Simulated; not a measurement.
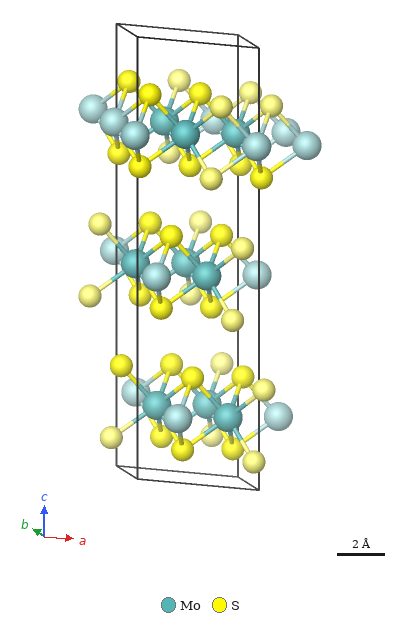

Figure 1. The structure (ball-and-stick view of the cell 2 times as large as that of the calculation, set on its symmetry axes, seen slightly off an axis; neighbours outside the cell are drawn fainter). An atom can appear more than once, as a periodic image. Near neighbours in the periodic cell (some may lie outside the picture): Mo has 6 S at 2.40 Å; S has 3 Mo at 2.40 Å.

Single-point calculation of MoS2

- system: MoS2 (Cm, 9 atoms in the cell)
- method: DFT PBE+D3(BJ), scalar-relativistic, plane waves, PAW, PAW set soft_1, no spin polarisation

The structure derives from an entry of the Crystallography Open Database. Figures and captions count atoms from 1; the log counts them from 0 in places.

The input
```yaml
crystal:
  lattice:
    - [-1.5765748091, -2.7307076713, 0.0]
    - [1.5765748091, -2.7307076713, 0.0]
    - [-1.5765748091, 0.0, 18.9936700547]
  atoms:
    - { symbol: Mo, position: [0.6052544172, 1.3947455828, 0.7894911656] }
    - { symbol: Mo, position: [0.2543713774, 0.4122952892, 0.1579239118] }
    - { symbol: Mo, position: [0.4298128973, 0.903520436, 0.4737075387] }
    - { symbol: S, position: [0.7220061156, 1.2779938844, 0.5559877687] }
    - { symbol: S, position: [-0.1025523645, 0.7692190311, 0.8717713956] }
    - { symbol: S, position: [0.5465645958, 0.7867687376, 0.2402041418] }
    - { symbol: S, position: [0.8043265986, 1.1956734014, 0.3913468028] }
    - { symbol: S, position: [-0.0202318815, 0.6868985482, 0.7071304297] }
    - { symbol: S, position: [0.6288850787, 0.7044482546, 0.0755631759] }
basis:
  ecutwfc: 420
kpoints:
  mp_grid: { grid: [10, 10, 2] }
hamiltonian:
  xc: pbe
  pseudopotentials: { kind: paw, paw: { folder: soft_1 } }
  dispersion: d3bj
scf:
  occupations: { method: gaussian, width: 0.05 }
output:
  forces: true
  stress: true
  eigenvalues: true
  write_density: true
  write_potential: true
  elf: true
  volumetric_format: npy
```

Run on 2 threads of Arm Neoverse N1, 98 GiB of memory available, shared host.

Command:
```bash
dft run input.yaml --threads 2 --pin off --max-ram 4096MiB --backend cpu --events-out ev --progress --plain --runs-dir out
```

The program's output
```
Warning: crystal.symmetry: narrowed to the stabiliser of the k-point mesh — unitary ops 2 → 1; excluded 1 operation that carries a point of the 10×10×2 mesh (shift [0, 0, 0]) off the mesh (the run samples exactly the mesh kpoints.mp_grid names, as under crystal.symmetry.detect: false, and its converged state has the mesh's symmetry, not the crystal's; ε∞, the Born charges and the force constants of a linear response (`dielectric:` by the response, `phonons.method: dfpt`) are averaged over those of the crystal's operations that the state keeps within a tolerance, where `mesh_tensors`, `unaveraged_element` or `gamma_mean_max_change_ev_ang2` stands beside them; a row that `dielectric.field_direction` solves alone is averaged likewise, with nothing beside; a Γ-centred mesh of equal divisions is mapped onto itself by every operation and keeps the whole group, as does a half-shifted one under kpoints.further_shifts: images)
Engine: dft, aarch64-unknown-linux-gnu
Pseudopotentials: kind: paw
Pseudopotential: Mo, paw, valence charge 14, recommended cutoff 420 eV (normal), [file]
Pseudopotential: S, paw, valence charge 6, recommended cutoff 420 eV (normal), [file]
Functional definition: PBE
  parameter kappa = 0.804
  parameter beta = 0.06672455060314922
  exchange = pbe_x(kappa = kappa, mu = beta*pi^2/3)
  correlation = pbe_c(beta = beta)
Crystal: 9 atoms, lattice volume = 163.542 Å³
Basis set: ecut = 420 eV, 3143 PW (Γ), exchange–correlation on 48×48×256 points (8 copies of the dense FFT grid, shifted against one another)
Bands: 48, of which v1, the nominal top of the filled ones, is band 39 counted from 1 (38 counted from 0)
Symmetry: 1 space group operations
k-points: 104 of 200 (time reversal used)
Non-local potential: Mo, projectors of the file, l = 0: 3, l = 1: 2, l = 2: 2, l = 3: 1
Non-local potential: S, projectors of the file, l = 0: 2, l = 1: 2, l = 2: 1
PAW form: soft (Blöchl's): semilocal exchange-correlation on the pseudo side does not see the compensation charge
PAW one-centre angular grid: Mo, 590 points (default); XC on 64 Gauss nodes
PAW one-centre angular grid: S, 110 points (default); XC on 64 Gauss nodes
Initial density: superposition of atomic densities (chi_scale 0.1, normalization cell, long waves kept (reshape's long-wave potential 0.11 eV rms))
Initial wavefunctions: pseudopotential atomic-orbital guess
Functional: x = pbe(κ = 0.804, μ = 0.2195149727645171), c = pbe(β = 0.06672455060314922)
SCF iter   1: F=—  HF=-20294.438395 eV  |F-HF|=—  |Δ(HF+E_count)|=         —  Δρ=5.99e-2  dr2=7.47e0  ethr=3.10e-3  ⟨swp⟩=10.6  Hψ=25363  notcnv=0
preconditioner: auto → Resta (q_TF=auto, 2.412 Å⁻¹)  ε∞=7.7  [insulator: Δε(μ)=0.869 eV  Ē_g=8.221 eV  σ=0.050 eV  W_gap=1.00  n_scr=40 (ndim 8)  ℏωp=21.3 eV  f_vac=0.042  D(μ)=0.00/eV (n_scr^D=0)  ε∞_Penn≈7.7]
SCF iter   2: F=—  HF=-20292.701308 eV  |F-HF|=—  |Δ(HF+E_count)|=    1.74e0  Δρ=2.59e-2  dr2=2.68e0  ethr=3.10e-3  ⟨swp⟩=3.2  Hψ=10799  notcnv=0  defer=269
SCF iter   3: F=—  HF=-20292.267707 eV  |F-HF|=—  |Δ(HF+E_count)|=   4.34e-1  Δρ=1.50e-2  dr2=5.29e-1  ethr=3.10e-3  ⟨swp⟩=2.2  Hψ=6918  notcnv=0  defer=269
SCF iter   4: F=—  HF=-20292.141960 eV  |F-HF|=—  |Δ(HF+E_count)|=   1.26e-1  Δρ=3.03e-3  dr2=3.29e-2  ethr=6.78e-4  ⟨swp⟩=2.8  Hψ=8634  notcnv=0  defer=260
SCF iter   5: F=—  HF=-20292.144503 eV  |F-HF|=—  |Δ(HF+E_count)|=   2.54e-3  Δρ=9.72e-4  dr2=2.87e-3  ethr=4.21e-5  ⟨swp⟩=2.0  Hψ=7620  notcnv=0  defer=263
SCF iter   6: F=—  HF=-20292.145988 eV  |F-HF|=—  |Δ(HF+E_count)|=   1.49e-3  Δρ=4.97e-4  dr2=6.92e-4  ethr=3.68e-6  ⟨swp⟩=2.5  Hψ=9599  notcnv=0  defer=263
SCF iter   7: F=—  HF=-20292.146044 eV  |F-HF|=—  |Δ(HF+E_count)|=   5.59e-5  Δρ=2.65e-4  dr2=2.76e-4  ethr=8.87e-7  ⟨swp⟩=2.0  Hψ=6844  notcnv=0  defer=263
SCF iter   8: F=—  HF=-20292.146034 eV  |F-HF|=—  |Δ(HF+E_count)|=   1.01e-5  Δρ=7.60e-5  dr2=1.98e-5  ethr=3.54e-7  ⟨swp⟩=2.0  Hψ=6723  notcnv=0  defer=263
SCF iter   9: F=—  HF=-20292.146003 eV  |F-HF|=—  |Δ(HF+E_count)|=   3.08e-5  Δρ=2.40e-5  dr2=2.77e-6  ethr=2.53e-8  ⟨swp⟩=2.0  Hψ=7024  notcnv=0  defer=263
SCF iter  10: F=—  HF=-20292.146003 eV  |F-HF|=—  |Δ(HF+E_count)|=   1.87e-7  Δρ=1.09e-5  dr2=5.15e-7  ethr=3.55e-9  ⟨swp⟩=2.1  Hψ=6756  notcnv=0  defer=263
SCF iter  11: F=-20292.146003 eV  HF=-20292.146003 eV  |F-HF|=2.00e-8  |Δ(HF+E_count)|=   9.93e-8  Δρ=4.05e-6  dr2=4.46e-8  ethr=1.28e-10  ⟨swp⟩=19.4  Hψ=42199  notcnv=0
SCF 1 converged in 11 iterations: F = -20292.146003 eV  dr2 = 4.46e-8
  greatest PAW one-centre occupation: 0.999 electrons in one spin orbital (limit 2), on the Mo atom at site 0 (counted from 0), in its partial waves of l = 0
```

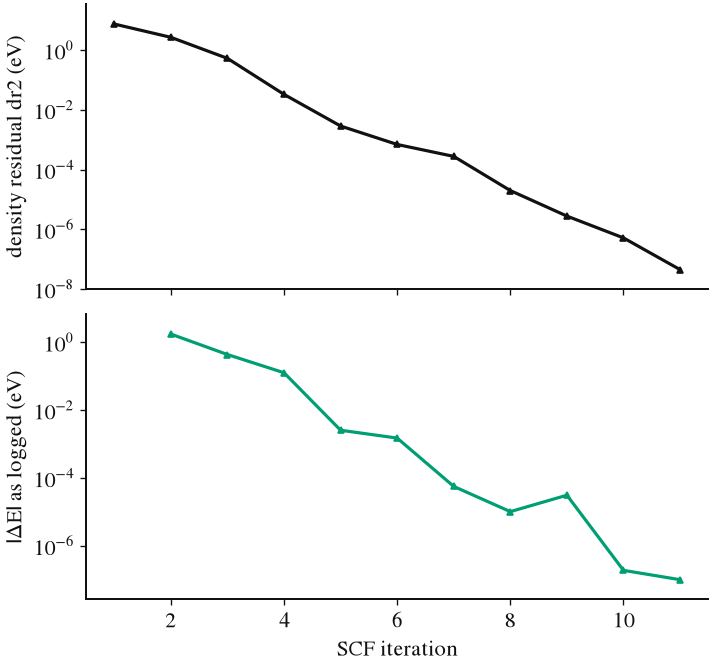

Figure 2. Convergence of the self-consistent field: density residual dr2 and size of the energy change against the SCF iteration. The residual falls at every step.

```
SCF converged after 11 iterations
Free energy (F): -20292.146003 eV
Harris-Foulkes:  -20292.146003 eV  (|F-HF|=2.00e-8)
Internal energy: -20292.146003 eV  (E = F + TS)
E sigma→0 (E₀):  -20292.146003 eV
Fermi energy:    11.127453 eV
--- Per-component energies (eV) ---
  E_band       = -491.797491
  E_kinetic    = 1905.604436
  E_local      = -6735.840176  (includes V_loc(G=0)·N_el)
  E_nonlocal   = 650.830501
  E_hartree    = 2691.061877
  E_xc         = -1064.501704
  E_vxc        = -1158.790493  (∫ρ·V_xc dr)
  E_paw        = -13285.962694  (= ΣΔE_a)
  E_vpaw       = -535.730265  (= ΣTr[D̂ρ^β])
  E_aug_tail   = 0.000133  (compensation charges beyond the density's cutoff)
  E_ewald      = -4449.558828
  E_disp       = -3.779548  (pairwise vdW)
  E_smearing   = -0.000000  (= −TS)
  E_closure    = -0.000000  (closes the sum)
  Σ components = -20292.146003   (vs F -20292.146003, Δ=0.00e0)
--- Forces (eV/Å), atoms counted from 1 ---
  atom   1  Mo     0.00000023    -0.00188892    -0.02510319
  atom   2  Mo     0.00000026     0.00202906     0.00296226
  atom   3  Mo     0.00000012     0.00000328     0.00604585
  atom   4  S     -0.00000017     0.00001089    -0.00376512
  atom   5  S     -0.00000024    -0.00863921     0.13242014
  atom   6  S     -0.00000010     0.00006784     0.01067936
  atom   7  S      0.00000002    -0.00000387    -0.00209481
  atom   8  S     -0.00000002     0.00029034    -0.00243779
  atom   9  S     -0.00000020     0.00813022    -0.11876363
  max |Σ_I F_I| component: 5.69e-5 eV/Å
--- Stress (GPa, compression-positive) ---
       -0.042584      -0.000000      -0.000028
       -0.000000      -0.030354       0.044001
       -0.000028       0.044001      -0.284432
  P = ⅓ Tr σ = -0.1191 GPa (-1.191 kbar)
--- Band table (eV; the first three rows and the last of 104) ---
  k-point 0: bands = ["-50.9249", "-50.8853", "-50.8416", "-25.0820", "-25.0435", "-24.9988", "-24.8394", "-24.8393", "-24.8003", "-24.8003", "-24.7562", "-24.7561", "-4.4299", "-4.2758", "-4.1509", "-3.1531", "-2.9519", "-2.7291", "3.7032", "4.2339", "4.5756", "7.3028", "7.3028", "7.3351", "7.3351", "7.3637", "7.3872", "7.3872", "7.8365", "8.4283", "8.4284", "8.4626", "8.4628", "8.5177", "8.5177", "9.2160", "9.4653", "10.3743", "10.6247", "12.6920", "12.6926", "12.7541", "12.7568", "12.8142", "12.8173", "12.9493", "12.9540", "13.0247"]
  k-point 1: bands = ["-50.9249", "-50.8853", "-50.8416", "-25.0820", "-25.0435", "-24.9988", "-24.8394", "-24.8393", "-24.8003", "-24.8003", "-24.7562", "-24.7561", "-4.4235", "-4.2958", "-4.1346", "-3.1782", "-2.9099", "-2.7488", "3.7558", "4.0881", "4.6895", "7.1675", "7.3028", "7.3028", "7.3350", "7.3351", "7.3872", "7.3872", "8.2438", "8.4283", "8.4284", "8.4627", "8.4628", "8.5176", "8.5177", "8.7338", "9.8093", "10.2497", "10.6561", "12.6916", "12.6923", "12.7555", "12.7579", "12.8126", "12.8158", "12.9517", "12.9561", "13.0219"]
  k-point 2: bands = ["-50.9209", "-50.8813", "-50.8376", "-25.0741", "-25.0356", "-24.9908", "-24.8795", "-24.8485", "-24.8405", "-24.8094", "-24.7964", "-24.7652", "-4.2763", "-4.1245", "-3.9992", "-3.0808", "-2.8857", "-2.6746", "3.8757", "4.3918", "4.7420", "6.9665", "6.9993", "7.0249", "7.0695", "7.4098", "7.4603", "7.4935", "7.5464", "7.8943", "8.1881", "8.2271", "8.2831", "8.5933", "8.6949", "9.3978", "9.5043", "10.1864", "10.3467", "12.5592", "12.5745", "12.6212", "12.6837", "12.7250", "12.7414", "12.8124", "12.8241", "12.9290"]
  k-point 103: bands = ["-50.8824", "-50.8428", "-50.7991", "-25.2482", "-25.2094", "-25.1649", "-24.9984", "-24.9598", "-24.9338", "-24.9151", "-24.8948", "-24.8506", "-2.3894", "-2.3306", "-2.2603", "-2.1992", "-2.1556", "-2.0885", "3.9370", "4.0251", "4.1043", "4.8966", "4.9701", "5.1133", "5.6517", "5.8240", "5.9506", "6.7007", "6.7527", "6.8174", "7.7581", "7.9383", "8.2781", "8.8925", "9.0164", "9.1076", "9.1831", "9.3099", "9.3614", "12.2445", "12.2866", "12.3382", "12.6944", "12.7984", "12.8680", "13.7126", "13.8150", "14.1069"]
```

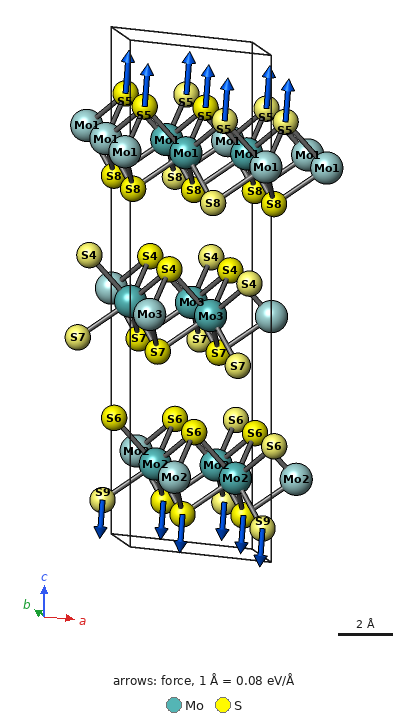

Figure 3. Forces on the atoms as blue arrows (ball-and-stick view of the cell 2 times as large as that of the calculation, set on its symmetry axes, seen slightly off an axis; neighbours outside the cell are drawn fainter; atoms are numbered from 1 in the order of the input); the smallest are left out. The largest act on S5 (0.13 eV/Å); S9 (0.12 eV/Å). The geometry is not a stationary point of this energy.

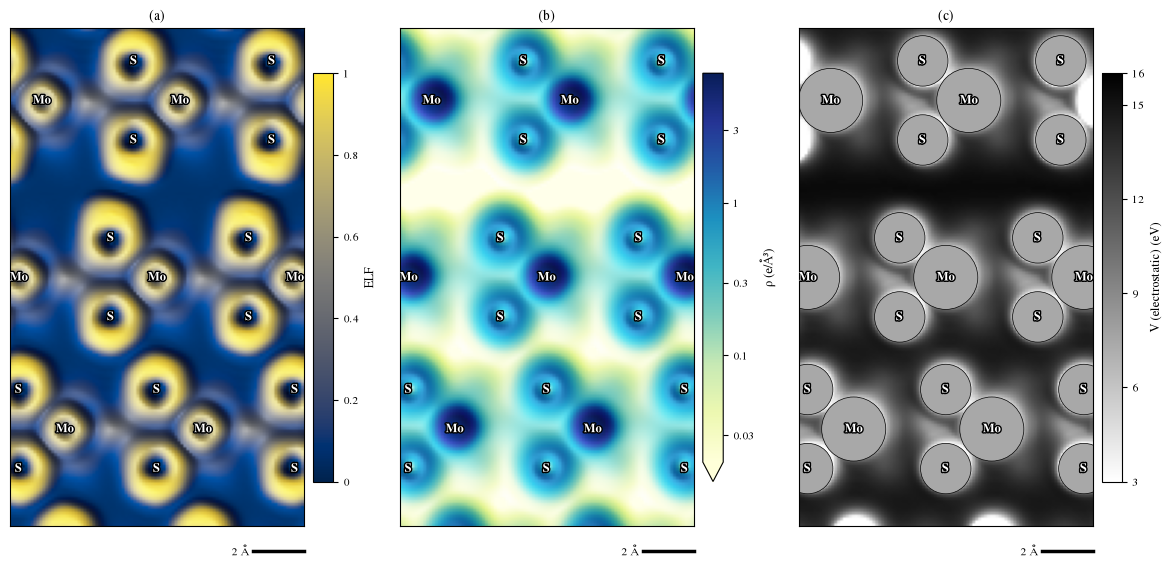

Figure 4. (a) electron localisation function; (b) valence charge density (pseudo); (c) electrostatic potential (local pseudopotential plus Hartree) felt by an electron on the (010) plane of the conventional cell. Grey discs, where drawn, cover atomic cores. Mo–S (2.40 Å): ρ at the midpoint is about 0.61 e/Å³; the ELF is about 0.45 at the midpoint. Away from the nuclei the density in this plane falls to 0.006 e/Å³ at its lowest. The strong features right at Mo lie inside the PAW spheres (semicore, d or f shells) and say nothing about bonding. Outside the cores the potential energy rises away from the atoms and is highest about 2.0 Å from the nearest atoms; outside the discs it spans about 12 eV, and its zero is arbitrary. In a PAW calculation such maps are meaningful between the atoms, not at the nuclei.

Key numbers

```json
{"quantity": "outcome", "value": "converged"}
{"quantity": "space group (tolerance 0.01 Å)", "value": "Cm (8)"}
{"quantity": "electrons treated", "value": "78"}
{"quantity": "free energy", "value": "−20292.1460 eV"}
{"quantity": "Fermi energy", "value": "11.127 eV"}
{"quantity": "gap on the k-point mesh", "value": "0.95 eV"}
{"quantity": "pressure", "value": "−0.12 GPa"}
{"quantity": "largest force (length of the vector)", "value": "0.133 eV/Å"}
{"quantity": "wall time", "value": "93 s (CPU time 3.1 min)"}
{"quantity": "peak memory", "value": "0.76 GiB"}
```

Notes

Warnings of the run: the k-point mesh lowers the symmetry that the run can use.
